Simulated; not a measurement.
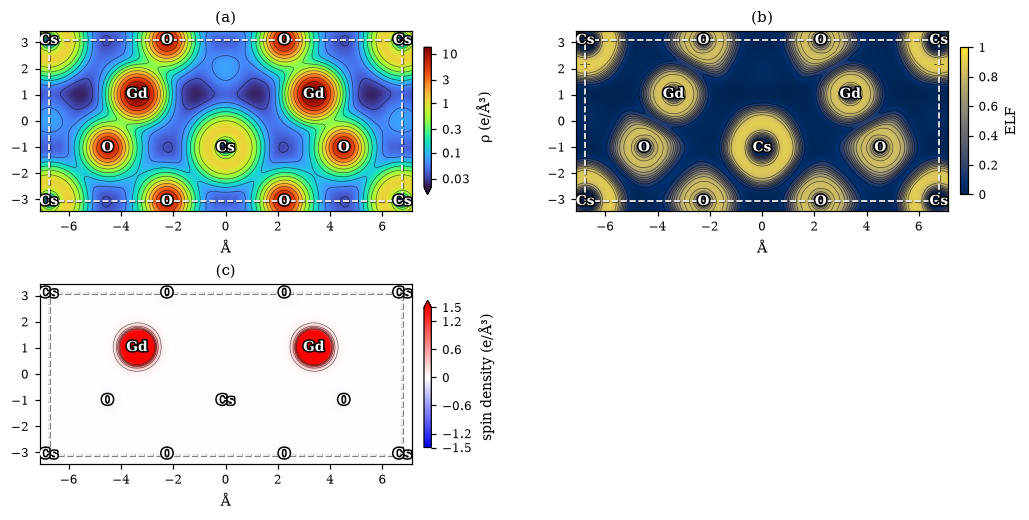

Figure 1: CsGdO$_{2}$. (a) valence pseudo-density; (b) electron localisation function; (c) magnetisation density (up minus down) on the (110) plane of the conventional cell.

Space group P6₃/mmc; a structure from a database of computed crystals, not necessarily the ambient phase; Hubbard U of 3 eV on Gd f only; spin-polarised.

Computed with DFT PBEsol+U, scalar-relativistic, plane waves, PAW.

Core electrons are frozen (PAW), and the valence fields are smoothed inside the atomic spheres.

> Read the bonding off the picture.

Atoms in the plane: Cs, Gd and O.
Gd–O (2.35 Å): ρ at the midpoint is about 0.45 e/Å³; the ELF peaks at about 0.80 in the valence shell of O, 0.6 Å from its nucleus, and drops to about 0.15 between the two atoms: no shared electron pair shows on this line.
Cs–O (3.04 Å): ρ is about 0.14 e/Å³ halfway; the ELF is about 0.10 at the midpoint (a closed-shell, largely ionic contact).
Between the atoms the lowest density in this plane is 0.02 e/Å³.
The features right at Cs and Gd lie inside the PAW spheres, where the map follows smoothed inner orbitals and isn't to be read closely.
The spin density sits on Gd: +6.8 μB (×2) in one cell of 8 atoms: parallel moments (a ferromagnetic arrangement) in this solution. The cell of the calculation (8 atoms) carries 14.0 μB of net spin moment.

Time and hardware: the PBEsol+U cell relaxation behind this (8 atoms in its input) took 47 s on 8 threads of Arm Neoverse V1, with a peak memory of 1.1 GiB. Command: `dft run input.yaml --threads 8 --pin off --max-ram 14336MiB --backend cpu --events-out ev --progress --plain --runs-dir out`. The host was shared, and the program was a development build.
